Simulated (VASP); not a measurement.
# TlBiS₂: electron bands, by element

TlBiS₂, trigonal, space group R3̄m (No. 166); a = 4.104 Å and c = 21.872 Å. Calculated in VASP with the PBE functional (a plane-wave cutoff of 350 eV and 6 × 6 × 6 k-points). The size of the dots shows how much of each state lies on each element, as shares of the weight projected on atoms.

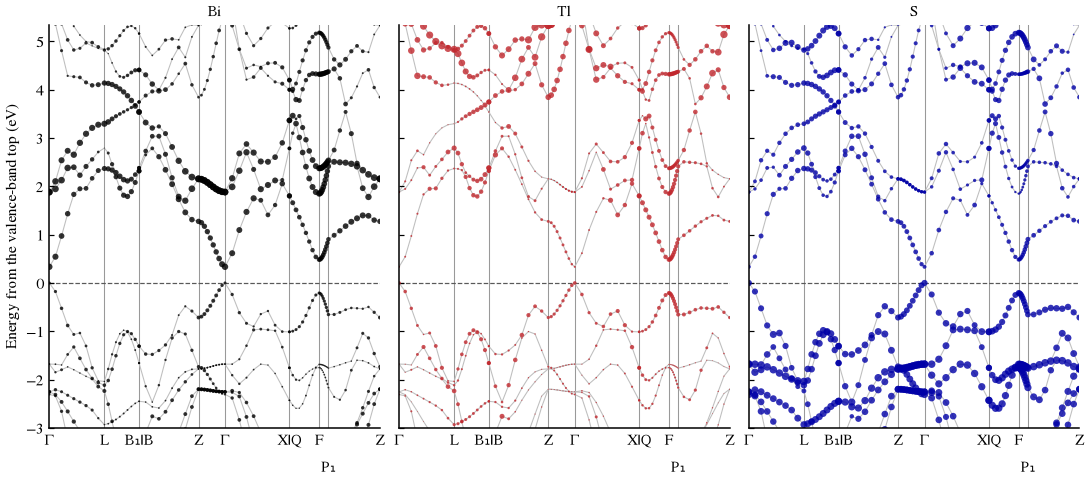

At the valence-band top, at Γ, 63 % of the weight lies on S, 22 % on Tl and 15 % on Bi. At the conduction-band bottom, at Γ, 67 % of the weight lies on Bi, 26 % on S and 7 % on Tl. Both band edges lie at Γ on this path. The smallest gap on the path, 0.33 eV, is a vertical one to within 0.01 eV. The run leaves out spin–orbit coupling, which for Bi and Tl splits and shifts bands noticeably.

Run time: 68 s on 8 MPI ranks of Intel Xeon Platinum 8259CL at 2.50GHz (Skylake/Cascade Lake), shared host (VASP, SCF and bands, PBE, TlBiS2, 4 atoms, k-mesh 6×6×6, cutoff 350 eV).
